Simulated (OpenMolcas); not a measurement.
## V³⁺: multiconfigurational calculation

V³⁺, among 4 point charges of −2 e at 1.92 Å, square (D4h), whose field is part of the energies. Computed at this level: state-averaged CASSCF, active space 2 electrons in the shell 3d, basis ANO-RCC-VDZP, DKH2 scalar Hamiltonian, spin-orbit coupling by RASSI with atomic mean-field integrals (OpenMolcas).

**Input file**
```
&GATEWAY
Coord
1

V 0.0 0.0 0.0
Basis=ANO-RCC-VDZP
Group=XYZ
NoMove
AngMom=0.0 0.0 0.0
AMFI
XField
2 Angstrom 0
1.920000 0.000000 0.000000 -2.000000
0.000000 1.920000 0.000000 -2.000000
&SEWARD
&RASSCF
FileOrb=start.orb
Symmetry=1
Spin=3
nActEl=2 0 0
Inactive=3 6
Ras2=5 0
CIRoot=10 10 1
SDav=10
CIMx=300
Iter=120 100
PrWF=0.3
OrbListing=Nothing
MaxOrb=0
>>> COPY $Project.JobIph JOB001
&RASSCF
FileOrb=start.orb
Symmetry=1
Spin=1
nActEl=2 0 0
Inactive=3 6
Ras2=5 0
CIRoot=15 15 1
SDav=15
CIMx=300
Iter=120 100
PrWF=0.3
OrbListing=Nothing
MaxOrb=0
>>> COPY $Project.JobIph JOB002
&RASSI
NrOfJobIphs=2 10 15
1 2 3 4 5 6 7 8 9 10
1 2 3 4 5 6 7 8 9 10 11 12 13 14 15
IphNames
JOB001
JOB002
EJob
SpinOrbit
DIPRint=1.0
SOCoupling=1000.0
Subsets=2
Property=9
'ANGMOM' 1 'ANGMOM' 2 'ANGMOM' 3 'MLTPL  1' 1 'MLTPL  1' 2 'MLTPL  1' 3
'AMFI' 1 'AMFI' 2 'AMFI' 3
SOProperty=3
'ANGMOM' 1 'ANGMOM' 2 'ANGMOM' 3
```

The file start.orb holds starting orbitals from an earlier step. A driver script formed the levels outside the program, from RASSI's spin-orbit matrix and the active-space energies, averaged over the components of each term or state.

Hardware: 1 CPU thread, shared host.

**The program's output (extracts)**
```
--- SEWARD ---
Basis set label: V.ANO-RCC...5S4P2D1F.

      Electronic valence basis set:
      ------------------
      Associated Effective Charge  23.000000 au
      Associated Actual Charge     23.000000 au
      Nuclear Model: Point charge

      Shell  nPrim  nBasis  Cartesian Spherical Contaminant
         s      21       5        X
         p      15       4        X
         d      10       2                 X
         f       6       1                 X
                  Relativistic Douglas-Kroll-Hess integrals:
                    - DKH order of Hamiltonian: 2
                    - DKH order of Properties : 0
                  Atomic mean-field integrals
--- RASSCF ---
Wave function specifications:
      -----------------------------

      Number of closed shell electrons          18
      Number of electrons in active shells       2
      Max number of holes in RAS1 space          0
      Max nr of electrons in RAS3 space          0
      Number of inactive orbitals                9
      Number of active orbitals                  5
      Number of secondary orbitals              20
      Spin quantum number                      1.0
      State symmetry                             1
Orbital specifications:
      -----------------------

      Symmetry species                           1   2
                                                ag  au
      Frozen orbitals                            0   0
      Inactive orbitals                          3   6
      Active orbitals                            5   0
      RAS1 orbitals                              0   0
      RAS2 orbitals                              5   0
      RAS3 orbitals                              0   0
      Secondary orbitals                         7  13
      Deleted orbitals                           0   0
      Number of basis functions                 15  19
      Number of CSFs                            10
      Number of root(s) required                10
      Iter CI   SX   CI       RASSCF       Energy    max ROT     max BLB   max BLB  Level Ln srch  Step   QN
          iter iter root      energy       change     param      element    value   shift minimum  type update
 Nr of preliminary CI iterations:   1
        1   1    7    0  -952.81321196    0.00E+00  -2.19E-01*   5  11 2 -3.53E-01*  0.56   0.00    SX    NO
        2   1    7    0  -952.97845418   -1.65E-01*  4.77E-02    6  12 2  8.10E-02*  0.69   0.00    SX    NO
        3   1    7    0  -952.98571004   -7.26E-03* -2.15E-02    6  12 2  2.30E-02*  0.69   0.00    SX    NO
        4   1    6    0  -952.98677182   -1.06E-03* -1.05E-02    6  12 2  7.59E-03*  0.69   0.00    SX    NO
        5   1    6    0  -952.98696647   -1.95E-04* -8.69E-03    6  12 2  2.34E-03*  0.69   1.85    LS   YES
        6   1    6    0  -952.98701872   -5.22E-05*  2.39E-03    6  12 2 -2.04E-03*  0.69   1.03    QN   YES
        7   1    6    0  -952.98702691   -8.19E-06*  2.09E-03    6  12 2 -9.94E-04*  0.68   1.88    LS   YES
        8   1    6    0  -952.98702920   -2.30E-06*  2.63E-04    6   9 2  2.67E-04*  0.68   1.01    QN   YES
        9   1    5    0  -952.98702934   -1.33E-07* -1.26E-04    6   9 2  9.26E-05   0.68   1.35    QN   YES
       10   1    4    0  -952.98702935   -1.63E-08*  3.02E-05    8  15 1  5.12E-06   0.68   1.07    QN   YES
       11   1    4    0  -952.98702935   -3.32E-10   1.13E-05    3   9 1 -2.07E-06   0.68   1.29    QN   YES
      Convergence after 11 iterations
       12   1    4    0  -952.98702935   -4.15E-11   1.13E-05    6   9 2 -9.21E-07   0.68   1.29    QN   YES
      Natural orbitals and occupation numbers for root  1
      sym 1:  -0.000000   0.908955   0.908955   0.091045   0.091045
      Natural orbitals and occupation numbers for root  2
      sym 1:   0.091045   0.000000   0.908955   0.908955   0.091045
      Natural orbitals and occupation numbers for root  3
      sym 1:   0.028401   0.971599  -0.000000   0.971599   0.028401
::    RASSCF root number  1 Total energy:   -953.04255481
::    RASSCF root number  2 Total energy:   -953.04255481
::    RASSCF root number  3 Total energy:   -953.03999770
::    RASSCF root number  4 Total energy:   -953.02215759
::    RASSCF root number  5 Total energy:   -952.99597493
::    RASSCF root number  6 Total energy:   -952.99182297
::    RASSCF root number  7 Total energy:   -952.99182297
::    RASSCF root number  8 Total energy:   -952.94118539
::    RASSCF root number  9 Total energy:   -952.94118539
::    RASSCF root number 10 Total energy:   -952.86103699
--- RASSCF ---
Wave function specifications:
      -----------------------------

      Number of closed shell electrons          18
      Number of electrons in active shells       2
      Max number of holes in RAS1 space          0
      Max nr of electrons in RAS3 space          0
      Number of inactive orbitals                9
      Number of active orbitals                  5
      Number of secondary orbitals              20
      Spin quantum number                      0.0
      State symmetry                             1
Orbital specifications:
      -----------------------

      Symmetry species                           1   2
                                                ag  au
      Frozen orbitals                            0   0
      Inactive orbitals                          3   6
      Active orbitals                            5   0
      RAS1 orbitals                              0   0
      RAS2 orbitals                              5   0
      RAS3 orbitals                              0   0
      Secondary orbitals                         7  13
      Deleted orbitals                           0   0
      Number of basis functions                 15  19
      Number of CSFs                            15
      Number of root(s) required                15
      Iter CI   SX   CI       RASSCF       Energy    max ROT     max BLB   max BLB  Level Ln srch  Step   QN
          iter iter root      energy       change     param      element    value   shift minimum  type update
 Nr of preliminary CI iterations:   1
        1   1    8    0  -952.91616190    0.00E+00  -1.31E-02    7  14 1 -6.46E-03*  0.67   0.00    SX    NO
        2   1    8    0  -952.91679930   -6.37E-04* -4.85E-03    4  12 2 -6.25E-03*  0.66   0.00    SX    NO
        3   1    8    0  -952.91688555   -8.62E-05* -2.84E-03    4  12 2 -2.36E-03*  0.66   0.00    SX    NO
        4   1    7    0  -952.91690185   -1.63E-05* -1.61E-03    4  12 2 -9.84E-04*  0.66   0.00    SX    NO
        5   1    6    0  -952.91690537   -3.52E-06* -1.49E-03    4  12 2 -4.19E-04*  0.66   1.93    LS   YES
        6   1    6    0  -952.91690644   -1.06E-06* -2.78E-04    4  12 2  1.04E-04*  0.66   1.00    QN   YES
        7   1    5    0  -952.91690652   -7.89E-08* -2.27E-04    4  12 2  4.69E-05   0.66   1.82    LS   YES
        8   1    4    0  -952.91690654   -1.99E-08* -5.72E-06    4   9 2 -1.44E-05   0.66   1.00    QN   YES
        9   1    3    0  -952.91690654   -1.74E-10   3.16E-06    4   9 2 -4.39E-06   0.66   1.44    QN   YES
      Convergence after  9 iterations
       10   1    3    0  -952.91690654   -1.82E-11   3.16E-06    6   8 2  1.29E-07   0.66   1.44    QN   YES
      Natural orbitals and occupation numbers for root  1
      sym 1:   0.045196   0.024100   1.868721   0.030991   0.030991
      Natural orbitals and occupation numbers for root  2
      sym 1:   0.023655  -0.000000   0.976346   0.976345   0.023655
      Natural orbitals and occupation numbers for root  3
      sym 1:   0.023655  -0.000000   0.976345   0.976346   0.023655
::    RASSCF root number  1 Total energy:   -953.00083041
::    RASSCF root number  2 Total energy:   -952.98763565
::    RASSCF root number  3 Total energy:   -952.98763565
::    RASSCF root number  4 Total energy:   -952.97872983
::    RASSCF root number  5 Total energy:   -952.97512531
::    RASSCF root number  6 Total energy:   -952.94149167
::    RASSCF root number  7 Total energy:   -952.93779415
::    RASSCF root number  8 Total energy:   -952.92615484
::    RASSCF root number  9 Total energy:   -952.92615484
::    RASSCF root number 10 Total energy:   -952.91702596
::    RASSCF root number 11 Total energy:   -952.88706166
::    RASSCF root number 12 Total energy:   -952.88706166
::    RASSCF root number 13 Total energy:   -952.83493058
::    RASSCF root number 14 Total energy:   -952.82832919
::    RASSCF root number 15 Total energy:   -952.73763666
--- RASSI ---
SPIN-FREE ENERGIES:
  (Shifted by EMIN (a.u.) =       -953.0425548074)

 SF State       Relative EMIN(au)   Rel lowest level(eV)    D:o, cm**(-1)      L_eff

     1             0.0000000000        0.0000000000              0.0000         2.7
     2             0.0000000000        0.0000000000              0.0000         2.7
     3             0.0025571032        0.0695823230            561.2193         2.8
     4             0.0203972213        0.5550366685           4476.6726         3.0
    11             0.0417243925        1.1353785615           9157.4457         3.2
     5             0.0465798728        1.2675029107          10223.1004         3.0
     7             0.0507318387        1.3804836576          11134.3516         2.9
     6             0.0507318387        1.3804836576          11134.3516         2.9
    12             0.0549191591        1.4944264513          12053.3622         3.4
    13             0.0549191591        1.4944264513          12053.3622         3.4
    14             0.0638249768        1.7367660961          14007.9633         2.3
    15             0.0674294985        1.8348501286          14799.0643         2.7
    16             0.1010631371        2.7500680596          22180.7948         3.7
     8             0.1013694183        2.7584023956          22248.0157         1.7
     9             0.1013694183        2.7584023956          22248.0157         1.7
    17             0.1047606585        2.8506827423          22992.3069         2.8
    18             0.1163999667        3.1674044534          25546.8398         2.9
    19             0.1163999667        3.1674044534          25546.8398         2.9
    20             0.1255288523        3.4158140836          27550.3986         3.4
    21             0.1554931518        4.2311842124          34126.8022         3.8
    22             0.1554931518        4.2311842124          34126.8022         3.8
    10             0.1815178183        4.9393514653          39838.5563         1.3
    23             0.2076242305        5.6497431310          45568.2515         3.8
    24             0.2142256170        5.8293760088          47017.0883         4.0
    25             0.3049181492        8.2972455322          66921.7984         1.2
     Dipole printing threshold changed to   1.00000000E+00
Eigenvalues of complex Hamiltonian:
   -----------------------------------
  (Shifted by EMIN (a.u.) =       -953.0425548074)

 SO State       Relative EMIN(au)   Rel lowest level(eV)    D:o, cm**(-1)     J-value

     1            -0.0010841334        0.0000000000              0.0000         2.0
     2            -0.0004663635        0.0168103763            135.5848         2.6
     3            -0.0003888807        0.0189187906            152.5903         2.3
     4            -0.0003888807        0.0189187906            152.5903         2.3
     5             0.0003932981        0.0402029601            324.2587         2.6
     6             0.0004349712        0.0413369421            333.4049         2.6
     7             0.0028894394        0.1081264249            872.0984         3.3
     8             0.0028894394        0.1081264249            872.0984         3.3
     9             0.0031143828        0.1142474461            921.4678         3.6
    10             0.0203585877        0.5834861652           4706.1333         2.5
    11             0.0203585877        0.5834861652           4706.1333         2.5
    12             0.0204172553        0.5850825928           4719.0094         2.7
    13             0.0417617125        1.1658948605           9403.5762         3.2
    14             0.0463556510        1.2909022970          10411.8292         2.3
    15             0.0465184445        1.2953321341          10447.5582         2.4
    16             0.0465184445        1.2953321341          10447.5582         2.4
    17             0.0493662607        1.3728251588          11072.5816         1.5
    18             0.0494434341        1.3749251550          11089.5192         1.9
    19             0.0507953702        1.4117132112          11386.2349         1.9
    20             0.0507953702        1.4117132112          11386.2349         1.9
    21             0.0520654541        1.4462739543          11664.9861         1.5
    22             0.0520658938        1.4462859198          11665.0826         1.5
    23             0.0549838287        1.5256869716          12305.4953         3.3
    24             0.0549838287        1.5256869716          12305.4953         3.3
    25             0.0639887128        1.7707223531          14281.8389         1.5
    26             0.0674624628        1.8652479045          15044.2389         2.0
    27             0.1007384489        2.7707336163          22347.4737         2.9
    28             0.1007926310        2.7722079865          22359.3653         1.7
    29             0.1009668250        2.7769480461          22397.5965         1.6
    30             0.1012760512        2.7853625182          22465.4638         1.9
    31             0.1012760512        2.7853625182          22465.4638         1.9
    32             0.1017730254        2.7988858771          22574.5370         1.6
    33             0.1021369241        2.8087880646          22654.4035         2.1
    34             0.1049298423        2.8847872394          23267.3782         2.7
    35             0.1164975426        3.1995604015          25806.1950         2.6
    36             0.1164975426        3.1995604015          25806.1950         2.6
    37             0.1255734252        3.4465277490          27798.1210         2.9
    38             0.1555016503        4.2609162412          34366.6072         2.8
    39             0.1555016503        4.2609162412          34366.6072         2.8
    40             0.1815020255        4.9684224929          40073.0299         1.8
    41             0.1815335165        4.9692794063          40079.9414         1.5
Weights of the five most important spin-orbit-free states for each spin-orbit state.

 SO State  Total energy (au)           Spin-free states, spin, and weights
 -------------------------------------------------------------------------------------------------------
    1        -0.001084       2 1.0  0.4316    1 1.0  0.4316    3 1.0  0.1359   11 0.0  0.0008   17 0.0  0.0001
    2        -0.000466       2 1.0  0.5000    1 1.0  0.5000    6 1.0  0.0000    7 1.0  0.0000    9 1.0  0.0000
    3        -0.000389       2 1.0  0.5969    1 1.0  0.2952    3 1.0  0.1066    4 1.0  0.0011    5 1.0  0.0002
    4        -0.000389       1 1.0  0.5969    2 1.0  0.2952    3 1.0  0.1066    4 1.0  0.0011    5 1.0  0.0002
    5         0.000393       1 1.0  0.4985    2 1.0  0.4985    4 1.0  0.0026   15 0.0  0.0003    6 1.0  0.0000
    6         0.000435       1 1.0  0.4997    2 1.0  0.4997    5 1.0  0.0004   14 0.0  0.0002    6 1.0  0.0000
    7         0.002889       3 1.0  0.8931    2 1.0  0.0535    1 1.0  0.0528    4 1.0  0.0002   13 0.0  0.0001
    8         0.002889       3 1.0  0.8931    1 1.0  0.0535    2 1.0  0.0528    4 1.0  0.0002   12 0.0  0.0001
    9         0.003114       3 1.0  0.8639    2 1.0  0.0679    1 1.0  0.0679   11 0.0  0.0002   17 0.0  0.0000
   10         0.020359       4 1.0  0.9966    5 1.0  0.0015    1 1.0  0.0007    2 1.0  0.0007   12 0.0  0.0002
   11         0.020359       4 1.0  0.9966    5 1.0  0.0015    2 1.0  0.0007    1 1.0  0.0007   13 0.0  0.0002
   12         0.020417       4 1.0  0.9966    1 1.0  0.0013    2 1.0  0.0013    6 1.0  0.0003    7 1.0  0.0003
```

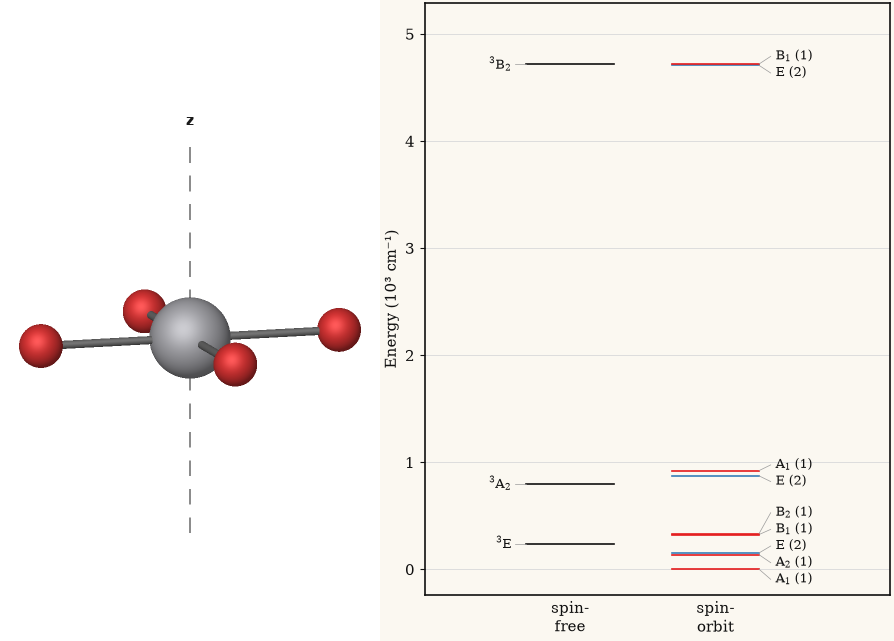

**Figure 1.** V³⁺ (3d²) among 4 point charges of −2 e at 1.92 Å, arranged as: square (D4h), with its levels. Labels give the representation in O, Td, D4 or D3 as the site allows (double group for half-integer spin) where it could be assigned and, in brackets, the degeneracy; spin-free states, where drawn, share the zero of the spin-orbit levels. The ground level is A₁, non-degenerate, 100 % from states of spin multiplicity 3. The next level lies at 136 cm⁻¹ (A₂). The lowest spin-free state is ³E; of the same spin there follow at 561 cm⁻¹ (³A₂) and 4,480 cm⁻¹ (³B₂) above it.

**Results in brief**

| quantity | value |
| --- | --- |
| outcome | converged |
| energy of the lowest spin-free term | −953.04255 hartree |
| energy of the lowest spin-orbit level | −953.04364 hartree |
| largest spread among components of a term | 0.0 cm⁻¹ |
| wall time | 5.3 s |

**Remarks**

Without dynamic correlation the splittings between terms come out too large, often by 20 to 50 %. Limits: point charges lack covalency, field too small at true ligand charges.
